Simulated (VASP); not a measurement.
# Band structure of SiO₂

Stishovite (SiO₂), tetragonal, space group P4₂/mnm (No. 136); a = 4.177 Å and c = 2.665 Å. The bands below were calculated in VASP with the PBE functional (a plane-wave cutoff of 440 eV and 6 × 6 × 8 k-points). Dots are the computed points. Zero is the top of the valence band.

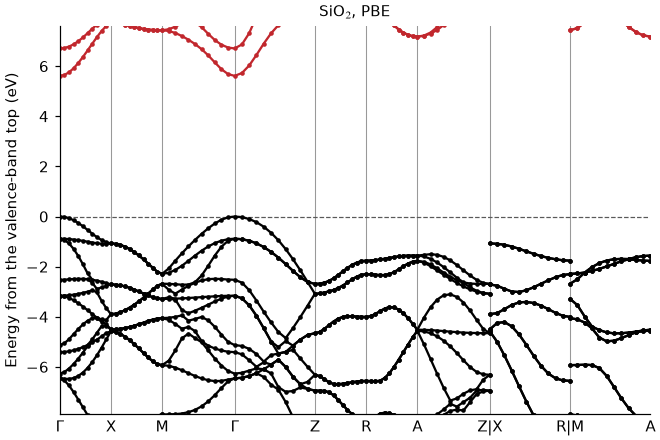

Both band edges lie at Γ on this path. The smallest gap on the path, 5.61 eV, is a vertical one to within 0.01 eV. Gaps from PBE tend to fall short of measured ones, often by a third or more.

```
point  highest filled (eV)  lowest empty (eV)  difference (eV)
    Γ                 0.00               5.61             5.61
    X                −1.07               7.75             8.82
    M                −2.29               7.43             9.72
    Z                −2.69               9.10            11.79
    R                −1.76               8.79            10.55
    A                −1.56               7.18             8.74
```

Some of these levels lie outside the frame of the plot.

The run (VASP, SCF and bands, PBE, SiO2, 6 atoms, k-mesh 6×6×8, cutoff 440 eV) took 13 s on 8 MPI ranks of Intel Xeon Platinum 8559C (Emerald Rapids), shared host.
